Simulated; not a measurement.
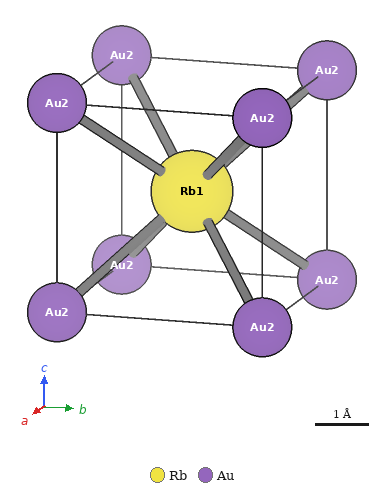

**Figure 1.** The structure as given in the input (ball-and-stick view of the cell of the calculation, seen slightly off an axis; atoms are numbered from 1 in the order of the input). An atom can appear more than once, as a periodic image. Near neighbours in the periodic cell (some may lie outside the picture): Rb has 8 Au at 3.55 Å; Au has 8 Rb at 3.55 Å.

**Single-point calculation, with input and output: RbAu**

System: RbAu (2 atoms in the cell).
Method: DFT PBE, spin-orbit coupling, plane waves, PAW.

The structure derives from an entry of the Crystallography Open Database. It belongs to a series of runs on one base structure; here: states of the whole zone by energy, transport at constant relaxation time. Figures and captions count atoms from 1; the log counts them from 0 in places.

Input:
```yaml
crystal:
  lattice:
    - [4.0980002145, 0.0, 0.0]
    - [0.0, 4.0980002145, 0.0]
    - [0.0, 0.0, 4.0980002145]
  atoms:
    - { symbol: Rb, position: [0.5, 0.5, 0.5] }
    - { symbol: Au, position: [0.0, 0.0, 0.0] }
basis:
  ecutwfc: 420
  ecutrho_ratio: 4
kpoints:
  mp_grid: { grid: [6, 6, 6] }
hamiltonian:
  xc: pbe
scf:
  occupations: { method: gaussian, width: 0.05 }
output:
  forces: true
  stress: true
  eigenvalues: true
  populations: true
  states_by_energy: { minimum_broadening: 0.05 }
magnetization:
  noncollinear: true
  spin_orbit: true
```

Run as:
```bash
dft run input.yaml --threads 4 --pin off --max-ram 9216MiB --backend cpu --events-out ev --progress --plain --runs-dir out
```

Log:
```
Engine: dft, x86_64-unknown-linux-gnu
Pseudopotentials: kind: paw_fr
Pseudopotential: Rb, paw_fr, valence charge 9, recommended cutoff 420 eV (normal), Rb.paw#standard-fr
Pseudopotential: Au, paw_fr, valence charge 19, recommended cutoff 420 eV (normal), Au.paw#standard-fr
Functional definition: PBE
  parameter kappa = 0.804
  parameter beta = 0.06672455060314922
  exchange = pbe_x(kappa = kappa, mu = beta*pi^2/3)
  correlation = pbe_c(beta = beta)
non-collinear run that drives no moment, with spin-orbit: no starting moment large enough to seed its density (crystal.atoms[].spin), no starting occupations that ask for one, no magnetisation constraint and no magnetic field, so the semilocal B_xc is pinned to zero
Crystal: 2 atoms, lattice volume = 68.820 Å³
Basis set: ecut = 420 eV, 1357 PW (Γ), exchange–correlation on 60×60×60 points (8 copies of the dense FFT grid, shifted against one another)
Bands: 36, of which v1, the nominal top of the filled ones, is band 28 counted from 1 (27 counted from 0)
Symmetry: 48 space group operations + 48 with time reversal
Magnetic group: BNS 221.93 (UNI 1595), of the structure as read, at distance tolerance 4.1e-5 Å
k-points: 20 of 216
Projection manifold: j_resolved (fully-relativistic pseudo-atomic orbitals)
Non-local potential: Rb, projectors of the file, l = 0: 3, l = 1: 4, l = 2: 4
Non-local potential: Au, projectors of the file, l = 0: 3, l = 1: 4, l = 2: 4, l = 3: 2
PAW form: soft (Blöchl's): semilocal exchange-correlation on the pseudo side does not see the compensation charge
PAW one-centre angular grid: Rb, 110 points (default); XC on 64 Gauss nodes
PAW one-centre angular grid: Au, 590 points (default); XC on 64 Gauss nodes
Initial density: superposition of atomic densities (chi_scale 0.1, normalization cell, long waves kept (reshape's long-wave potential 0.00 eV rms))
Initial wavefunctions: pseudopotential atomic-orbital guess
Functional: x = pbe(κ = 0.804, μ = 0.2195149727645171), c = pbe(β = 0.06672455060314922)
SCF iter   1: F=—  HF=-16458.669641 eV  |F-HF|=—  |Δ(HF+E_count)|=         —  Δρ=1.25e-1  dr2=1.98e1  dr2_m=0.00e0 (ungated)  ethr=3.10e-3  |M|=0.00e0 ∫|m|=0.00e0 μB  |m|>n=0.0e0 m-floor=0.0e0 τ_xc=0.0e0  β_m=0.30  ⟨swp⟩=9.0  Hψ=1881  notcnv=0  defer=6
preconditioner: auto → Resta (q_TF=auto, 2.349 Å⁻¹)  ε∞=6.0  [insulator: Δε(μ)=0.055 eV  Ē_g=8.496 eV  σ=0.050 eV  W_gap=0.55  n_scr=18 (ndim 8)  ℏωp=19.0 eV  f_vac=0.000  D(μ)=1.86/eV (n_scr^D=18)  ε∞_Penn≈6.0]
spin=Noncollinear: Resta preconditioning applied to the charge; magnetization (m_x, m_y, m_z) channels mix plain (no charge-response kernel on spin).
SCF iter   2: F=—  HF=-16455.487126 eV  |F-HF|=—  |Δ(HF+E_count)|=    3.18e0  Δρ=3.15e-2  dr2=1.35e0  dr2_m=0.00e0 (ungated)  ethr=3.10e-3  |M|=0.00e0 ∫|m|=0.00e0 μB  |m|>n=0.0e0 m-floor=0.0e0 τ_xc=0.0e0  β_m=0.34  ⟨swp⟩=3.0  Hψ=795  notcnv=0  defer=62
SCF iter   3: F=—  HF=-16455.173305 eV  |F-HF|=—  |Δ(HF+E_count)|=   3.14e-1  Δρ=1.60e-2  dr2=3.09e-1  dr2_m=0.00e0 (ungated)  ethr=3.10e-3  |M|=0.00e0 ∫|m|=0.00e0 μB  |m|>n=0.0e0 m-floor=0.0e0 τ_xc=0.0e0  β_m=0.66  ⟨swp⟩=3.1  Hψ=572  notcnv=0  defer=60
SCF iter   4: F=—  HF=-16455.081914 eV  |F-HF|=—  |Δ(HF+E_count)|=   9.14e-2  Δρ=8.66e-3  dr2=7.00e-2  dr2_m=0.00e0 (ungated)  ethr=1.10e-3  |M|=0.00e0 ∫|m|=0.00e0 μB  |m|>n=0.0e0 m-floor=0.0e0 τ_xc=0.0e0  β_m=0.83  ⟨swp⟩=3.2  Hψ=762  notcnv=0  defer=64
SCF iter   5: F=—  HF=-16455.067920 eV  |F-HF|=—  |Δ(HF+E_count)|=   1.40e-2  Δρ=2.17e-3  dr2=4.80e-3  dr2_m=0.00e0 (ungated)  ethr=2.50e-4  |M|=0.00e0 ∫|m|=0.00e0 μB  |m|>n=0.0e0 m-floor=0.0e0 τ_xc=0.0e0  β_m=0.92  ⟨swp⟩=2.4  Hψ=558  notcnv=0  defer=62
SCF iter   6: F=—  HF=-16455.067722 eV  |F-HF|=—  |Δ(HF+E_count)|=   1.98e-4  Δρ=3.67e-4  dr2=1.93e-4  dr2_m=0.00e0 (ungated)  ethr=1.71e-5  |M|=0.00e0 ∫|m|=0.00e0 μB  |m|>n=0.0e0 m-floor=0.0e0 τ_xc=0.0e0  β_m=0.96  ⟨swp⟩=2.0  Hψ=458  notcnv=0  defer=62
SCF iter   7: F=—  HF=-16455.067751 eV  |F-HF|=—  |Δ(HF+E_count)|=   2.92e-5  Δρ=1.49e-4  dr2=3.44e-5  dr2_m=0.00e0 (ungated)  ethr=6.89e-7  |M|=0.00e0 ∫|m|=0.00e0 μB  |m|>n=0.0e0 m-floor=0.0e0 τ_xc=0.0e0  β_m=0.98  ⟨swp⟩=2.0  Hψ=417  notcnv=0  defer=62
SCF iter   8: F=—  HF=-16455.067746 eV  |F-HF|=—  |Δ(HF+E_count)|=   5.32e-6  Δρ=4.28e-5  dr2=3.07e-6  dr2_m=0.00e0 (ungated)  ethr=1.23e-7  |M|=0.00e0 ∫|m|=0.00e0 μB  |m|>n=0.0e0 m-floor=0.0e0 τ_xc=0.0e0  β_m=0.99  ⟨swp⟩=2.0  Hψ=466  notcnv=0  defer=62
SCF iter   9: F=—  HF=-16455.067745 eV  |F-HF|=—  |Δ(HF+E_count)|=   6.02e-7  Δρ=1.03e-5  dr2=1.28e-7  dr2_m=0.00e0 (ungated)  ethr=1.10e-8  |M|=0.00e0 ∫|m|=0.00e0 μB  |m|>n=0.0e0 m-floor=0.0e0 τ_xc=0.0e0  β_m=0.99  ⟨swp⟩=2.0  Hψ=449  notcnv=0  defer=62
SCF iter  10: F=-16455.067745 eV  HF=-16455.067745 eV  |F-HF|=4.55e-10  |Δ(HF+E_count)|=   1.05e-8  Δρ=1.49e-6  dr2=1.10e-9  dr2_m=0.00e0 (ungated)  ethr=3.57e-10  |M|=0.00e0 ∫|m|=0.00e0 μB  |m|>n=0.0e0 m-floor=0.0e0 τ_xc=0.0e0  ⟨swp⟩=12.8  Hψ=1754  notcnv=0
SCF 1 converged in 10 iterations: F = -16455.067745 eV  dr2 = 1.10e-9
  greatest PAW one-centre occupation: 1.000 electrons in one spin orbital (limit 2), on the Au atom at site 1 (counted from 0), in its partial waves of l = 0
```

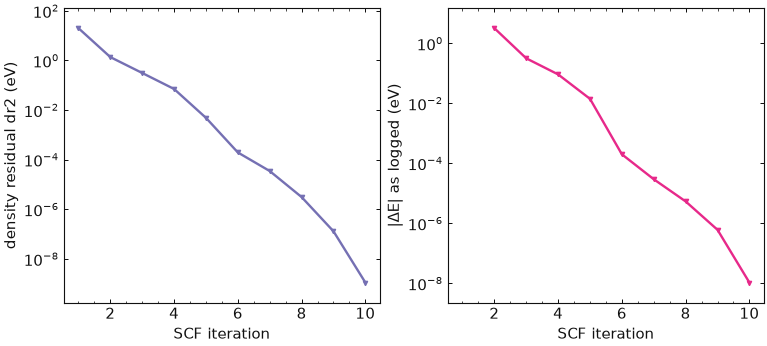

**Figure 2.** Convergence of the self-consistent field: density residual dr2 and size of the energy change against the SCF iteration. The residual falls at every step.

```
NSCF: frozen V_eff on 8 k-points
SCF converged after 10 iterations
Magnetization: |M| = 0.0000 μB,  M = (+0.0000, +0.0000, +0.0000) μB
Absolute magnetization: 0.0000 μB (∫|m|)
  site 0: m = (+0.0000, +0.0000, +0.0000) μB, |m| = 0.0000 μB  (R = 1.46 Å)
  site 1: m = (+0.0000, +0.0000, +0.0000) μB, |m| = 0.0000 μB  (R = 1.46 Å)
Free energy (F): -16455.067745 eV
Harris-Foulkes:  -16455.067745 eV  (|F-HF|=4.55e-10)
Internal energy: -16455.067735 eV  (E = F + TS)
E sigma→0 (E₀):  -16455.067740 eV
Entropy (-TS):   -0.000011 eV (-0.005 meV/atom)
Fermi energy:    7.403438 eV
--- Per-component energies (eV) ---
  E_band       = -495.109325
  E_kinetic    = 801.797684
  E_local      = -3460.526572  (includes V_loc(G=0)·N_el)
  E_nonlocal   = 232.907836
  E_hartree    = 1369.384328
  E_xc         = -359.433667
  E_vxc        = -412.915891  (∫ρ·V_xc dr)
  E_paw        = -12354.027573  (= ΣΔE_a)
  E_vpaw       = -395.143568  (= ΣTr[D̂ρ^β])
  E_aug_tail   = 0.001323  (compensation charges beyond the density's cutoff)
  E_ewald      = -2685.171093
  E_smearing   = -0.000011  (= −TS)
  E_closure    = 0.000000  (closes the sum)
  Σ components = -16455.067745   (vs F -16455.067745, Δ=0.00e0)
--- Forces (eV/Å), atoms counted from 1 ---
  atom   1  Rb    -0.00000000    -0.00000000    -0.00000000
  atom   2  Au     0.00000000    -0.00000000     0.00000000
  max |Σ_I F_I| component: 4.69e-29 eV/Å
--- Stress (GPa, compression-positive) ---
        0.977169      -0.000000       0.000000
       -0.000000       0.977169       0.000000
        0.000000       0.000000       0.977169
  P = ⅓ Tr σ = 0.9772 GPa (9.772 kbar)
--- Band table (eV; the first three rows and the last of 20) ---
  k-point 0: bands = ["-96.5653", "-96.5653", "-60.3206", "-60.3206", "-43.8074", "-43.8074", "-43.8074", "-43.8074", "-19.7109", "-19.7109", "-4.2994", "-4.2994", "-3.4099", "-3.4099", "-3.4099", "-3.4099", "3.3801", "3.3801", "3.6014", "3.6014", "3.6014", "3.6014", "5.0309", "5.0309", "5.0309", "5.0309", "5.3426", "5.3426", "12.0181", "12.0181", "12.0181", "12.0181", "12.6950", "12.6950", "14.0070", "14.0070"]
  k-point 1: bands = ["-96.5653", "-96.5653", "-60.3206", "-60.3206", "-43.8076", "-43.8076", "-43.8074", "-43.8074", "-19.7053", "-19.7053", "-4.3320", "-4.3320", "-3.4868", "-3.4868", "-3.4031", "-3.4031", "3.6125", "3.6125", "3.6285", "3.6285", "3.7346", "3.7346", "5.0459", "5.0459", "5.0768", "5.0768", "5.3341", "5.3341", "10.9079", "10.9079", "12.0083", "12.0083", "12.7185", "12.7185", "13.4394", "13.4394"]
  k-point 2: bands = ["-96.5653", "-96.5653", "-60.3206", "-60.3206", "-43.8080", "-43.8080", "-43.8073", "-43.8073", "-19.6941", "-19.6941", "-4.4154", "-4.4154", "-3.6074", "-3.6074", "-3.3895", "-3.3895", "3.6343", "3.6343", "3.7063", "3.7063", "4.5440", "4.5440", "5.0751", "5.0751", "5.2852", "5.2852", "5.3207", "5.3207", "8.8459", "8.8459", "11.9865", "11.9865", "12.1795", "12.1795", "12.6898", "12.6898"]
  k-point 19: bands = ["-96.5653", "-96.5653", "-60.3208", "-60.3208", "-43.8086", "-43.8086", "-43.8086", "-43.8086", "-19.6478", "-19.6478", "-4.5506", "-4.5506", "-3.7116", "-3.7116", "-3.7116", "-3.7116", "3.7958", "3.7958", "3.7958", "3.7958", "5.1151", "5.1151", "5.4606", "5.4606", "5.4606", "5.4606", "7.3132", "7.3132", "8.4638", "8.4638", "9.1370", "9.1370", "9.1370", "9.1370", "15.4816", "15.4816"]
--- Löwdin populations: 2 sites ---
  site symbol       q [e]
     0     Rb      8.3827
     1     Au     19.5419
  spilling = 0.002693 (of n_electrons = 28.000000)
```

File populations.tsv:
```
# site	symbol	l	j	q
# orbitals = lowdin
# n_electrons = 28.000000
# spilling = 0.002693
0	Rb	0_4S	0.5	1.970875
0	Rb	0_5S	0.5	0.426025
0	Rb	1_4P	0.5	1.995860
0	Rb	1_4P	1.5	3.989932
1	Au	0_5S	0.5	1.990670
1	Au	0_6S	0.5	1.618883
1	Au	1_5P	0.5	1.998941
1	Au	1_5P	1.5	3.996824
1	Au	2_5D	1.5	3.985647
1	Au	2_5D	2.5	5.950951
```

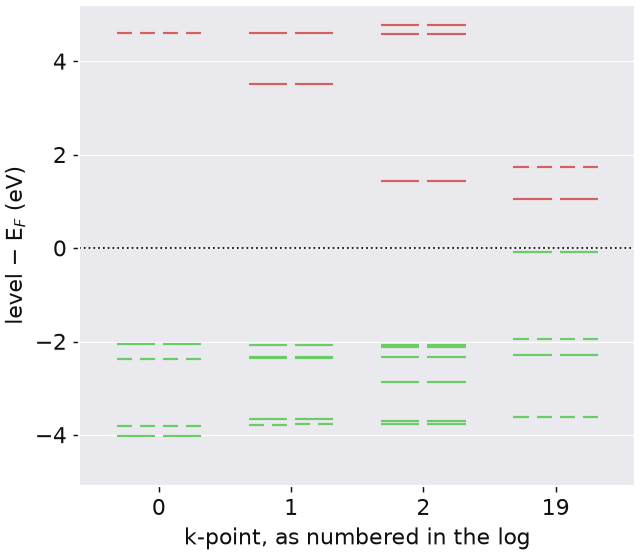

**Figure 3.** Kohn–Sham levels near the Fermi level (dotted) at the few k-points that the log prints; levels within 0.02 eV of each other stand side by side. Among these points the highest filled and lowest empty levels are 1.15 eV apart; the gap on the full mesh, 0.19 eV, has an edge at a point that isn't printed.

Results in brief:

| quantity | value |
| --- | --- |
| outcome | converged |
| space group (tolerance 0.01 Å) | Pm-3m (221) |
| electrons treated | 28 |
| free energy | −16455.0677 eV |
| Fermi energy | 7.403 eV |
| gap on the k-point mesh | 0.19 eV |
| net moment of the cell | 0.00 μB |
| integrated absolute moment | 0.00 μB |
| pressure | 0.98 GPa |
| largest force (length of the vector) | under 0.001 eV/Å |
| hardware | 4 threads of Intel Xeon @ 2.90GHz (Ice Lake), 12 GiB of memory available, shared host |
| wall time | 85 s (CPU time 5.4 min) |
| peak memory | 0.83 GiB |
